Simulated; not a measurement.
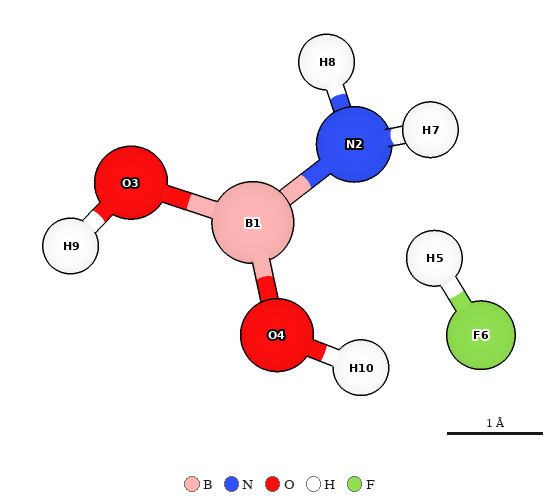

Figure 1. The input geometry (ball-and-stick view, seen at a tilt; atoms are numbered from 1 in the order of the input).

BNH₅O₂F: nudged elastic band

The run: nudged elastic band of BNH₅O₂F. Method and program: RKS PBE0-D4/def2-SVP.

Figures and captions count atoms from 1; the log counts them from 0 in places.

**Output**
```
Functional definition: PBE0
  name "PBE0"
  cite "Adamo & Barone, J. Chem. Phys. 110, 6158 (1999) doi:10.1063/1.478522"
  cite "Perdew, Burke & Ernzerhof, Phys. Rev. Lett. 77, 3865 (1996) doi:10.1103/PhysRevLett.77.3865"
  parent pbe
  parameter a = 0.25
  parameter kappa = 0.804
  parameter beta = 0.06672455060314922
  exchange = (1 - a)*pbe_x(kappa = kappa, mu = beta*pi^2/3) + a*exact_x
  correlation = pbe_c(beta = beta)
1017 factors; integrals over basis functions are off by at most 4.6e-4 eV
mean field evaluation 1: about -9037.6156 eV, gradient 7.2e1 eV
mean field evaluation 2: about -9033.0278 eV, gradient 8.8e1 eV
mean field evaluation 4: about -9046.5767 eV, gradient 2.3e0 eV
mean field evaluation 8: about -9046.6349 eV, gradient 1.5e-1 eV
mean field evaluation 16: about -9046.6349 eV, gradient 5.2e-5 eV
mean field -9046.63489487 eV, -332.4577003570 hartree, gradient 5.2e-5 eV, S^2 0.000000; 0 other end points of the search recorded, 0 dependent functions left out
the calculation of the forces begins
reference -9046.63491631 eV, -332.4577011449 hartree; 21, 21 occupied and 74, 74 virtual orbitals, 1017 factors
1017 factors; integrals over basis functions are off by at most 1.2e-3 eV
mean field evaluation 32: about -9047.2150 eV, gradient 7.1e-6 eV
mean field -9047.21504274 eV, -332.4790203980 hartree, gradient 7.1e-6 eV, S^2 0.000000; 0 other end points of the search recorded, 0 dependent functions left out
[... from here on the field's lines of each further geometry are left out, up to the last ...]
WARN: NEB end point (image 0): max|allowed force component| = 2.301e-1 eV/Å (the criterion of neb.relax_end_points is 1.000e-2). That is over neb.f_tol: it is no minimum, so the barrier can be far off. Relax it first
WARN: NEB end point (image 6): max|allowed force component| = 2.356e-1 eV/Å (the criterion of neb.relax_end_points is 1.000e-2). That is over neb.f_tol: it is no minimum, so the barrier can be far off. Relax it first
NEB iter   1: max|band force component| = 4.600e0 eV/Å  barrier→ = 2.6953 eV  barrier← = 3.2818 eV  Δτ_max = 0.2000 Å  (183 SCF iters)
NEB iter   2: max|band force component| = 2.445e0 eV/Å  barrier→ = 1.3395 eV  barrier← = 1.9260 eV  Δτ_max = 0.2000 Å  (142 SCF iters)
NEB iter   3: max|band force component| = 5.235e0 eV/Å  barrier→ = 1.1715 eV  barrier← = 1.7580 eV  Δτ_max = 0.1003 Å  (159 SCF iters)
NEB iter   4: max|band force component| = 9.439e-1 eV/Å  barrier→ = 0.9071 eV  barrier← = 1.4936 eV  Δτ_max = 0.1379 Å  (141 SCF iters)
NEB iter   5: max|band force component| = 7.445e-1 eV/Å  barrier→ = 0.8093 eV  barrier← = 1.3957 eV  Δτ_max = 0.1990 Å  (143 SCF iters)
NEB iter   6: max|band force component| = 7.777e-1 eV/Å  barrier→ = 0.6893 eV  barrier← = 1.2758 eV  Δτ_max = 0.0715 Å  (140 SCF iters)
NEB iter   7: max|band force component| = 5.195e-1 eV/Å  barrier→ = 0.6467 eV  barrier← = 1.2332 eV  CI = image 3  Δτ_max = 0.1003 Å  (146 SCF iters)
NEB iter   8: max|band force component| = 4.520e-1 eV/Å  barrier→ = 0.6577 eV  barrier← = 1.2442 eV  CI = image 3  Δτ_max = 0.0830 Å  (147 SCF iters)
NEB iter   9: max|band force component| = 2.788e-1 eV/Å  barrier→ = 0.6442 eV  barrier← = 1.2307 eV  CI = image 3  Δτ_max = 0.0531 Å  (147 SCF iters)
NEB iter  10: max|band force component| = 1.279e-1 eV/Å  barrier→ = 0.6415 eV  barrier← = 1.2280 eV  CI = image 3  Δτ_max = 0.0368 Å  (140 SCF iters)
NEB iter  11: max|band force component| = 9.591e-2 eV/Å  barrier→ = 0.6398 eV  barrier← = 1.2263 eV  CI = image 3  Δτ_max = 0.0504 Å  (143 SCF iters)
NEB iter  12: max|band force component| = 5.291e-2 eV/Å  barrier→ = 0.6386 eV  barrier← = 1.2250 eV  CI = image 3  Δτ_max = 0.0288 Å  (143 SCF iters)
the calculation of the forces begins
reference -9047.21676560 eV, -332.4790837120 hartree; 21, 21 occupied and 74, 74 virtual orbitals, 1017 factors
these checks for a lower state are left out or cut short: stability, starts, cluster_reference, orbital_swaps, neighbouring_geometries, increment
1017 factors; integrals over basis functions are off by at most 1.2e-3 eV
mean field -9047.21641981 eV, -332.4790710046 hartree, gradient 1.8e-6 eV, S^2 0.000000; 0 other end points of the search recorded, 0 dependent functions left out
the calculation of the forces begins
reference -9047.21644179 eV, -332.4790718123 hartree; 21, 21 occupied and 74, 74 virtual orbitals, 1017 factors
NEB iter  13: max|band force component| = 4.849e-2 eV/Å  barrier→ = 0.6378 eV  barrier← = 1.2243 eV  CI = image 3  CI's point: of a kind that is not told: the force calls were inconclusive, a negative curvature could not be distinguished from the path's own, the only one lies far off the path, or fixed occupations may fill a level only in part  Δτ_max = 0.0000 Å  (969 SCF iters)
```

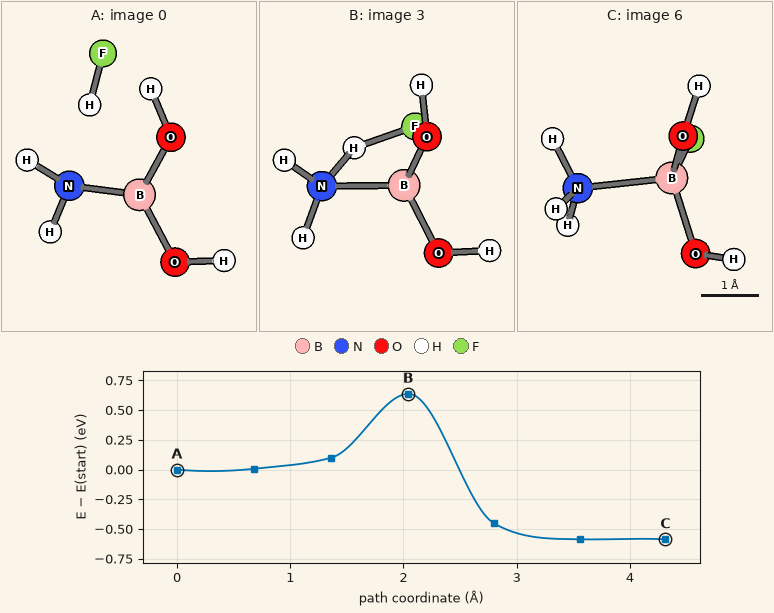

Figure 2. Images of the last band (counted from 0; ball-and-stick, seen at a tilt) above the energy along the path; the line is a cubic interpolation that uses the forces. The highest image is number 3, 0.638 eV above the start and 1.224 eV above the end (the climbing image); the end lies 0.586 eV below the start. The path is 4.31 Å long. The band converged in 13 iterations. The end points carry forces over 0.1 eV/Å, so they aren't fully relaxed minima and the barriers are approximate.

```
Total energy: -9046.11374588 eV, -332.4385484851 hartree
Atom 0 at    -0.356296     0.164452    -0.165239 Å, force     0.034118     0.001358    -0.027849 eV/Å
Atom 1 at     1.141535    -0.195362    -0.227043 Å, force     0.016045     0.015309     0.009705 eV/Å
Atom 2 at    -1.057266    -0.343697    -1.220925 Å, force    -0.009917     0.006806     0.024782 eV/Å
Atom 3 at    -0.781257     1.301940     0.484271 Å, force    -0.021888     0.012648     0.013771 eV/Å
Atom 4 at     0.717368    -0.924722     0.707009 Å, force    -0.006529     0.001753     0.001045 eV/Å
Atom 5 at    -0.308023    -1.082776     1.238335 Å, force    -0.002063    -0.006715    -0.009781 eV/Å
Atom 6 at     1.786513     0.555839     0.001615 Å, force    -0.008561    -0.006613    -0.002107 eV/Å
Atom 7 at     1.417355    -0.656639    -1.090312 Å, force    -0.007916    -0.009642     0.005376 eV/Å
Atom 8 at    -1.985771    -0.101348    -1.150014 Å, force    -0.005178    -0.011014    -0.011548 eV/Å
Atom 9 at    -0.574255     1.282411     1.422405 Å, force     0.011888    -0.003890    -0.003394 eV/Å
Dipole moment:     0.495065     0.217040    -0.081440 e Å
```

**The last band as extended XYZ (Å, eV, eV/Å)**
```
10
Properties=species:S:1:pos:R:3:forces:R:3 image=0 energy=-9046.75152
B    -0.3766    0.2618   -0.5447   -0.1759   0.0503   0.0513
N     0.9545   -0.2269   -0.2374   -0.1959  -0.0598   0.1257
O    -0.9305   -0.0995   -1.7340    0.1688  -0.0393   0.0520
O    -1.0839    1.0200    0.3407   -0.0098  -0.0206  -0.1839
H     0.6449   -0.8822    1.3089   -0.0201  -0.0185   0.1114
F     0.3792   -0.8894    2.2280   -0.0352   0.1283  -0.2301
H     1.6048    0.4378    0.1575    0.1377   0.1652   0.1290
H     1.4006   -0.7667   -0.9642    0.1247  -0.1411  -0.2152
H    -1.8534    0.1599   -1.7930   -0.1106   0.0470   0.0341
H    -0.7397    0.9854    1.2382    0.1163  -0.1115   0.1258
10
Properties=species:S:1:pos:R:3:forces:R:3 image=1 energy=-9046.74460
B    -0.3356    0.2914   -0.4908   -0.0062  -0.0036  -0.0120
N     1.0331   -0.1506   -0.2914   -0.0028  -0.0066   0.0003
O    -1.0126   -0.2136   -1.5552   -0.0026   0.0249  -0.0228
O    -0.9490    1.1294    0.3905   -0.0145  -0.0150   0.0027
H     0.5663   -0.9127    1.1465    0.0117   0.0043   0.0139
F     0.0824   -1.0041    1.9660    0.0347   0.0352   0.0524
H     1.6955    0.5237    0.0786   -0.0097  -0.0119   0.0012
H     1.4476   -0.6988   -1.0379   -0.0096  -0.0077  -0.0079
H    -1.9514   -0.0109   -1.4828   -0.0001   0.0225  -0.0351
H    -0.5764    1.0462    1.2765   -0.0011  -0.0421   0.0073
10
Properties=species:S:1:pos:R:3:forces:R:3 image=2 energy=-9046.65151
B    -0.3102    0.3072   -0.4021    0.0323   0.0307  -0.0916
N     1.0825   -0.1015   -0.2977   -0.0274   0.0779  -0.0585
O    -1.0595   -0.3165   -1.3479   -0.0052   0.0742  -0.0424
O    -0.8687    1.2542    0.4052   -0.0711   0.0039  -0.0247
H     0.5410   -0.9998    0.9803   -0.1120  -0.0534   0.1365
F    -0.1151   -1.2391    1.6394    0.1210  -0.1132   0.1747
H     1.7669    0.5807    0.0093   -0.0029  -0.0008   0.0059
H     1.4388   -0.6689   -1.0600   -0.0043   0.0101  -0.0125
H    -1.9927   -0.1227   -1.2103   -0.0124   0.0047  -0.0442
H    -0.4831    1.3064    1.2840    0.0820  -0.0340  -0.0433
10
Properties=species:S:1:pos:R:3:forces:R:3 image=3 energy=-9046.11372
B    -0.3563    0.1645   -0.1652    0.0341   0.0014  -0.0278
N     1.1415   -0.1954   -0.2270    0.0160   0.0153   0.0097
O    -1.0573   -0.3437   -1.2209   -0.0099   0.0068   0.0248
O    -0.7813    1.3019    0.4843   -0.0219   0.0126   0.0138
H     0.7174   -0.9247    0.7070   -0.0065   0.0018   0.0010
F    -0.3080   -1.0828    1.2383   -0.0021  -0.0067  -0.0098
H     1.7865    0.5558    0.0016   -0.0086  -0.0066  -0.0021
H     1.4174   -0.6566   -1.0903   -0.0079  -0.0096   0.0054
H    -1.9858   -0.1013   -1.1500   -0.0052  -0.0110  -0.0115
H    -0.5743    1.2824    1.4224    0.0119  -0.0039  -0.0034
10
Properties=species:S:1:pos:R:3:forces:R:3 image=4 energy=-9047.20344
B    -0.4779    0.0028    0.0484   -0.1032  -0.1535   0.1939
N     1.1619   -0.2321   -0.1928    0.0396  -0.0549   0.0121
O    -1.0429   -0.3291   -1.1952    0.0073  -0.0007   0.0479
O    -0.7232    1.3036    0.5351    0.0690   0.0153   0.0011
H     1.2615   -0.9602    0.5166    0.5282  -0.0242  -0.1443
F    -0.6211   -0.9777    1.0848   -0.3554   0.1454  -0.0887
H     1.7353    0.5813    0.0223   -0.0414  -0.0055  -0.0015
H     1.3822   -0.5922   -1.1199   -0.0467  -0.0043  -0.0077
H    -1.9695   -0.0743   -1.1947    0.0077   0.0140  -0.0383
H    -0.7064    1.2780    1.4955   -0.1051   0.0684   0.0255
10
Properties=species:S:1:pos:R:3:forces:R:3 image=5 energy=-9047.33768
B    -0.4912   -0.0755    0.1022   -0.0112  -0.0023   0.0022
N     1.1734   -0.2391   -0.1709    0.0014  -0.0045  -0.0001
O    -0.9946   -0.2786   -1.2022    0.0028   0.0000  -0.0017
O    -0.7033    1.2132    0.6524    0.0041  -0.0016   0.0013
H     1.6299   -0.7149    0.6063    0.0109   0.0076   0.0039
F    -0.7353   -1.1022    1.0230   -0.0010  -0.0016  -0.0010
H     1.5803    0.6879   -0.2884   -0.0040   0.0027  -0.0087
H     1.3103   -0.7771   -1.0268   -0.0027  -0.0063   0.0030
H    -1.8491    0.1528   -1.2802    0.0037   0.0083  -0.0008
H    -0.9205    1.1335    1.5848   -0.0040  -0.0023   0.0019
10
Properties=species:S:1:pos:R:3:forces:R:3 image=6 energy=-9047.33799
B    -0.5002   -0.1364    0.1005   -0.2072   0.1191  -0.0510
N     1.1738   -0.1763   -0.1765   -0.2356  -0.0009   0.0806
O    -1.0049   -0.2391   -1.2175    0.2225  -0.0981   0.0667
O    -0.7807    1.0868    0.7653    0.1021  -0.0486  -0.2167
H     1.6945   -0.2753    0.6879    0.1371  -0.0220   0.1973
F    -0.6732   -1.2636    0.9066    0.0170   0.0455  -0.0071
H     1.4472    0.6852   -0.6361    0.0648   0.1985  -0.1111
H     1.3900   -0.9566   -0.7885    0.0433  -0.1798  -0.1462
H    -1.7562    0.3439   -1.3286   -0.1099   0.0748   0.0800
H    -0.9905    0.9316    1.6870   -0.0343  -0.0885   0.1075
```

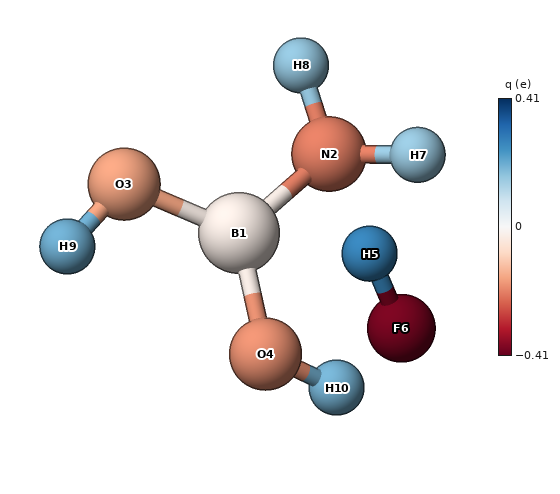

Figure 3. Mulliken charges, as the colour of each atom (ball-and-stick view, seen at a tilt; atoms are numbered from 1 in the order of the input). By element: B −0.03, N −0.21, O −0.19 to −0.16, H +0.15 to +0.27 and F −0.39 e.

This output came from the following input.

**Input file**
```yaml
crystal:
  periodic: [false, false, false]
  atoms:
    - {symbol: B, position_ang: [-0.376645, 0.261831, -0.544664]}
    - {symbol: N, position_ang: [0.954531, -0.226949, -0.237364]}
    - {symbol: O, position_ang: [-0.930503, -0.099530, -1.734026]}
    - {symbol: O, position_ang: [-1.083909, 1.019969, 0.340656]}
    - {symbol: H, position_ang: [0.644945, -0.882171, 1.308860]}
    - {symbol: F, position_ang: [0.379184, -0.889404, 2.227983]}
    - {symbol: H, position_ang: [1.604760, 0.437764, 0.157547]}
    - {symbol: H, position_ang: [1.400621, -0.766661, -0.964187]}
    - {symbol: H, position_ang: [-1.853428, 0.159865, -1.792950]}
    - {symbol: H, position_ang: [-0.739656, 0.985385, 1.238246]}
basis:
  gaussian: {orbitals: def2-SVP}
hamiltonian: {xc: pbe0, dispersion: d4}
neb:
  images: 5
  climbing: true
  max_iterations: 40
  initial_path: idpp
  final_atoms:
    - {symbol: B, position_ang: [-0.513565, -0.095885, 0.076938]}
    - {symbol: N, position_ang: [1.172165, -0.253943, -0.040994]}
    - {symbol: O, position_ang: [-0.916484, -0.396741, -1.245703]}
    - {symbol: O, position_ang: [-0.775875, 1.232573, 0.505037]}
    - {symbol: H, position_ang: [1.615589, -0.228659, 0.870515]}
    - {symbol: F, position_ang: [-0.814659, -1.063008, 1.038363]}
    - {symbol: H, position_ang: [1.530207, 0.505454, -0.609574]}
    - {symbol: H, position_ang: [1.391522, -1.134541, -0.495385]}
    - {symbol: H, position_ang: [-1.621929, 0.191154, -1.516684]}
    - {symbol: H, position_ang: [-1.067070, 1.243696, 1.417587]}
```

Run as:
```bash
dft run in.yaml --threads 4 --pin off --events-out ev --progress --plain --max-ram 9574MiB
```

**Results in brief**

```csv
quantity,value
outcome,converged
"highest image above the start",0.638 eV
"highest image above the end",1.224 eV
dipole moment (one image of the band),2.63 D
hardware,"4 threads of Arm Neoverse V1, 23 GiB of memory available, shared host"
wall time,1.7 min (CPU time 6.3 min)
peak memory,0.45 GiB
```
